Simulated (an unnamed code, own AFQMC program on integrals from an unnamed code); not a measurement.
# The oxygen atom (triplet): AFQMC on the coupled-cluster ladder, aug-cc-pVTZ, part 2 of 2

unnamed code, Gaussian basis, and an in-house AFQMC program on its integrals; all values are calculated; aug-cc-pVTZ, frozen cores. Earlier steps stand in the parts before.

### 9 CCSDT(Q) on UHF

Contents of in.yaml:

```yaml
crystal:
  periodic: [false, false, false]
  atoms:
    - {symbol: O, position_ang: [0.000000, 0.000000, 0.000000]}
basis:
  gaussian: {orbitals: aug-cc-pVTZ}
magnetization: {spin_polarized: true, initial_magnetization: 2}
correlation: {method: ccsdt_q, electrons: outside_noble_gas}
```

Started as:

```bash
dft run in.yaml --threads 1 --pin off --events-out ev --progress --plain --max-ram 24576MiB --backend cuda --devices 0, --max-vram 18GiB
```

Log, cut to the lines that bear on the results:

```text
Functional definition: HF
  name "HF"
  cite "Fock, Z. Phys. 61, 126 (1930) doi:10.1007/BF01340294"
  parent pbe
[...]
444 factors; integrals over basis functions are off by at most 2.2e-8 eV
[...]
mean field -2035.76495503 eV, -74.8129822061 hartree, gradient 2.1e-6 eV, S^2 2.009199; 4 other end points of the search recorded, 0 dependent functions left out
1 core orbitals not correlated: weight in the atoms' cores, before any rotation towards them, 1.000 or more for the frozen orbitals, at most 0.000 for the correlated occupied ones
reference -2035.76495503 eV, -74.8129822061 hartree; 4, 2 occupied and 41, 43 virtual orbitals, 444 factors
second order -3.98135018 eV of doubles, -0.00000000 eV of singles
cycle   1  -4.31757407 eV  change   -3.4e-1 eV  update   3.5e-2
[...]
cycle  14  -4.52599943 eV  change    1.4e-7 eV  update   3.6e-7
perturbative correction -0.00171299 eV, -0.0000629511 hartree
Total energy: -2040.29266744 eV, -74.9793725683 hartree
```

It took 13 s on 1 × NVIDIA H100 80GB HBM3 with 1 thread of AMD EPYC 7R13 (Zen 3), shared host; peak host memory 0.8 GiB.

From the report: ⟨S²⟩ of the determinant 2.009 (pure triplet: 2.00); correlation -4.5277 eV; T1 0.008; largest double amplitude 0.04.

### 10 Phaseless AFQMC, CISD trial on UHF

It reads the integrals that the CCSD(T) run on this determinant wrote.

Started as:

```bash
afqmc ham --method phaseless --trial cisd --walkers 4000 --populations 20 --least-time 60 --time-step 0.005 --steps-per-block 50 --equilibration-blocks 28 --max-blocks 4000 --target-error 9e-05 --factor-cut 1e-05 --start spin_pure --seed 2330 --release-times 0.24,0.5,1,1.5 --release-step 0.02 --release-every 3 --taylor-order 6
```

Log:

```text
orbitals 45  electrons 4 2  factors 279 of 279
reference energy -74.81298220 Eh
CCSD correlation -0.16253969 Eh in 10 cycles, weight of the determinant in the CISD state 0.9616
energy of the start -74.975429 Eh
 block  time / (1/Eh)  mean weight  energy / Eh
     1     0.250  1.0005  -74.976438
     2     0.500  0.9995  -74.977694
     3     0.750  0.9999  -74.978254
     4     1.000  1.0006  -74.978922
     5     1.250  1.0000  -74.979093
     6     1.500  0.9999  -74.978868
     7     1.750  1.0003  -74.979100
     8     2.000  1.0004  -74.978970
     9     2.250  1.0004  -74.979307
    10     2.500  0.9999  -74.979312
    11     2.750  1.0003  -74.979340
    12     3.000  0.9998  -74.979171
    13     3.250  0.9997  -74.979416
    14     3.500  1.0002  -74.979208
    15     3.750  0.9999  -74.979450
    16     4.000  1.0002  -74.979255
    17     4.250  1.0001  -74.978983
    18     4.500  1.0001  -74.979051
    19     4.750  0.9999  -74.979216
    20     5.000  0.9999  -74.979641
    21     5.250  1.0001  -74.979506
    22     5.500  0.9996  -74.979328
    23     5.750  0.9999  -74.979440
    24     6.000  1.0000  -74.979215
    25     6.250  1.0000  -74.979167
    26     6.500  0.9998  -74.979389
    27     6.750  1.0002  -74.979015
    28     7.000  0.9999  -74.978976
    29     7.250  0.9997  -74.979311
    30     7.500  0.9999  -74.979128
    31     7.750  1.0000  -74.979021
    32     8.000  1.0002  -74.979086
    33     8.250  0.9997  -74.979261
    34     8.500  1.0003  -74.979247
    35     8.750  1.0001  -74.978998
    36     9.000  0.9994  -74.979022
    37     9.250  1.0001  -74.979137
    38     9.500  0.9998  -74.978907
    39     9.750  1.0000  -74.978979
    40    10.000  1.0002  -74.979263
    41    10.250  0.9992  -74.979365
    42    10.500  1.0001  -74.979116
    43    10.750  0.9996  -74.978954
    44    11.000  1.0000  -74.978999
    45    11.250  0.9998  -74.978946
    46    11.500  1.0001  -74.978867
    47    11.750  1.0000  -74.979050
    48    12.000  1.0002  -74.979138
    49    12.250  0.9999  -74.979060
    50    12.500  0.9998  -74.979163
    51    12.750  1.0004  -74.978806
    52    13.000  1.0002  -74.978937
    53    13.250  0.9997  -74.979195
    54    13.500  1.0001  -74.978894
    55    13.750  1.0004  -74.979108
    56    14.000  1.0004  -74.979392
    57    14.250  1.0001  -74.979129
    58    14.500  1.0000  -74.979232
    59    14.750  0.9995  -74.979328
    60    15.000  1.0003  -74.979078
    61    15.250  0.9998  -74.979107
    62    15.500  1.0003  -74.979405
    63    15.750  0.9997  -74.979255
    64    16.000  1.0001  -74.979208
    65    16.250  0.9999  -74.978931
    66    16.500  1.0003  -74.978906
    67    16.750  0.9993  -74.979150
    68    17.000  1.0002  -74.978986
    69    17.250  0.9996  -74.978843
    70    17.500  0.9998  -74.979054
    71    17.750  1.0002  -74.978607
    72    18.000  0.9991  -74.979037
    73    18.250  1.0006  -74.979386
    74    18.500  1.0001  -74.979311
    75    18.750  0.9999  -74.979046
    76    19.000  0.9996  -74.979047
    77    19.250  0.9999  -74.979411
    78    19.500  0.9998  -74.979009
error from the spread of 20 populations
released: time / (1/Eh)  energy / Eh  error  mean overlap
  0.24  -74.979292  0.000044  0.9956
  0.50  -74.979363  0.000038  0.9925
  1.00  -74.979406  0.000036  0.9841
  1.50  -74.979469  0.000034  0.9794
energy -74.979096 +/- 0.000041 Eh
```

Energy -2040.2851 ± 0.0011 eV. Caveats: constraint bias not in the error.

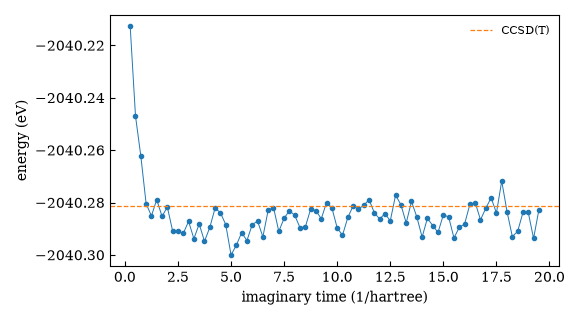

Block energies along the walk.

### 11 Phaseless AFQMC, single-determinant trial on UHF

It reads the integrals that the CCSD(T) run on this determinant wrote.

Started as:

```bash
afqmc ham --method phaseless --trial hf --walkers 4000 --populations 20 --least-time 40 --time-step 0.005 --steps-per-block 20 --equilibration-blocks 112 --max-blocks 4000 --target-error 0.00045 --factor-cut 1e-05 --start spin_pure --seed 3348 --taylor-order 6
```

Log:

```text
orbitals 45  electrons 4 2  factors 279 of 279
reference energy -74.81298220 Eh
CCSD correlation -0.16253969 Eh in 10 cycles, weight of the determinant in the CISD state 0.9616
energy of the start -74.813180 Eh
 block  time / (1/Eh)  mean weight  energy / Eh
     1     0.100  1.0010  -74.883255
     2     0.200  1.0020  -74.918502
     3     0.300  1.0015  -74.937755
     4     0.400  1.0012  -74.948965
     5     0.500  1.0009  -74.957464
     6     0.600  1.0009  -74.961754
     7     0.700  1.0006  -74.966217
     8     0.800  1.0001  -74.971860
     9     0.900  1.0000  -74.973773
    10     1.000  1.0002  -74.973687
    15     1.500  1.0001  -74.975445
    22     2.200  0.9999  -74.978465
    29     2.900  0.9998  -74.978865
    36     3.600  1.0001  -74.978874
    43     4.300  0.9998  -74.976298
    50     5.000  0.9995  -74.976920
    57     5.700  0.9997  -74.981531
    64     6.400  1.0001  -74.976603
    71     7.100  1.0000  -74.978086
    78     7.800  1.0000  -74.981112
    85     8.500  1.0002  -74.980999
    92     9.200  1.0000  -74.978147
    99     9.900  0.9998  -74.980103
   106    10.600  1.0001  -74.979281
   113    11.300  1.0001  -74.979232
   120    12.000  1.0004  -74.976970
   127    12.700  0.9999  -74.980290
   134    13.400  0.9998  -74.977826
   141    14.100  0.9999  -74.972583
   148    14.800  1.0002  -74.979652
   155    15.500  1.0002  -74.977378
   162    16.200  0.9999  -74.976343
   169    16.900  0.9995  -74.974745
   176    17.600  1.0006  -74.976137
   183    18.300  0.9998  -74.976431
   190    19.000  1.0002  -74.978116
   197    19.700  0.9998  -74.975742
   204    20.400  1.0002  -74.977254
   211    21.100  1.0005  -74.979358
   218    21.800  1.0006  -74.977760
   225    22.500  0.9998  -74.978416
   232    23.200  1.0002  -74.976776
   239    23.900  1.0001  -74.979390
   246    24.600  0.9996  -74.980250
   253    25.300  1.0003  -74.979920
   260    26.000  1.0006  -74.977126
   267    26.700  0.9999  -74.975374
   274    27.400  0.9998  -74.981145
   281    28.100  1.0002  -74.978732
error from the spread of 20 populations
energy -74.977221 +/- 0.000448 Eh
```

Energy -2040.2341 ± 0.0122 eV. Caveats: constraint bias not in the error.

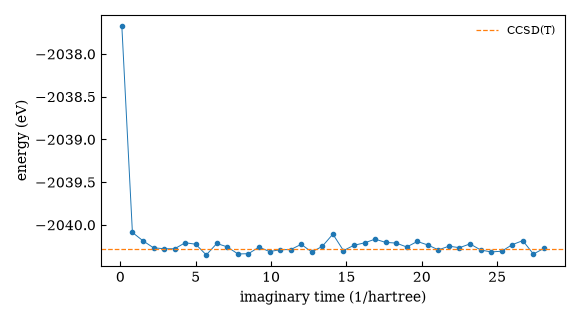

Block energies along the walk.

### 12 Free-projection AFQMC, CISD trial on UHF

It reads the integrals that the CCSD(T) run on this determinant wrote.

Started as:

```bash
afqmc ham --method free --trial cisd --walkers 4000 --time-step 0.03 --max-blocks 4000 --target-error 0.00018 --factor-cut 1e-05 --seed 5429 --times 0,0.3,0.6,1.2,1.8,2.4,3.6,4.8,6 --taylor-order 8
```

Log:

```text
orbitals 45  electrons 4 2  factors 279 of 279
reference energy -74.81298220 Eh
CCSD correlation -0.16253969 Eh in 10 cycles, weight of the determinant in the CISD state 0.9616
repeat  energy at the last time / Eh  error
    10  -74.979494  0.000150
    20  -74.979417  0.000097
    30  -74.979399  0.000081
time / (1/Eh)  energy / Eh  error  mean overlap
  0.00  -74.975526  0.000007  1.0399
  0.30  -74.978722  0.000017  1.0376
  0.60  -74.979141  0.000022  1.0348
  1.20  -74.979336  0.000026  1.0295
  1.80  -74.979356  0.000030  1.0246
  2.40  -74.979371  0.000026  1.0231
  3.60  -74.979425  0.000039  1.0105
  4.80  -74.979412  0.000059  1.0023
  6.00  -74.979410  0.000079  0.9909
energy -74.979410 +/- 0.000079 Eh
```

Hardware: 1 × NVIDIA H100 80GB HBM3 with 2 threads of AMD EPYC 7R13 (Zen 3), shared host.

Energy -2040.2937 ± 0.0022 eV. Caveats: remainder of the start not in the error.

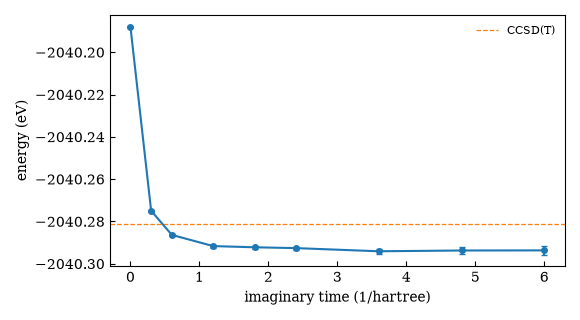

Energy against projection time, with error bars.

### 13 AFQMC on the ladder

On the UHF determinant, counted from CCSDT(Q) (a yardstick, not exact):

```csv
level,energy (eV),from CCSDT(Q) (meV),statistical error (meV)
HF,-2035.7650,+4527.7,
MP2,-2039.7463,+546.4,
CCSD,-2040.1879,+104.8,
CCSD(T),-2040.2812,+11.4,
CCSDT(Q),-2040.2927,0.0,
"Phaseless AFQMC, CISD trial, step 0.005, 4000 walkers",-2040.2851,+7.5,1.1
"Phaseless AFQMC, single-determinant trial, step 0.005, 4000 walkers",-2040.2341,+58.5,12.2
"Free-projection AFQMC, CISD trial, step 0.03, 4000 walkers",-2040.2937,-1.0,2.2
```

The functionals' totals stand on their own zeros and serve differences with other points: PBE -2041.066 eV; r2SCAN -2042.394 eV; PBE0 -2041.297 eV; B3LYP -2043.417 eV; wB97M-V -2042.895 eV; B2PLYP -2042.242 eV.

### 14 Summary of results

What follows sums up all 2 parts.

| quantity | value |
| --- | --- |
| CCSD(T) on UHF from CCSDT(Q) | +11.4 meV |
| Phaseless AFQMC, CISD trial on UHF from CCSDT(Q) | +7.5 ± 1.1 meV |
| Phaseless AFQMC, single-determinant trial on UHF from CCSDT(Q) | +58.5 ± 12.2 meV |
| Free-projection AFQMC, CISD trial on UHF from CCSDT(Q) | -1.0 ± 2.2 meV |

In words: On UHF the phaseless walk with the CISD trial lies +7.5 meV from CCSDT(Q), 7 times its error bar. A single-determinant trial moves the result by +51.0 meV. Free projection has no constraint; at the last time it gives -1.0 ± 2.2 meV, and from a start that isn't spin pure other spins can mix in. Error bars are statistical and leave out the constraint, the time step and what remains of the start.
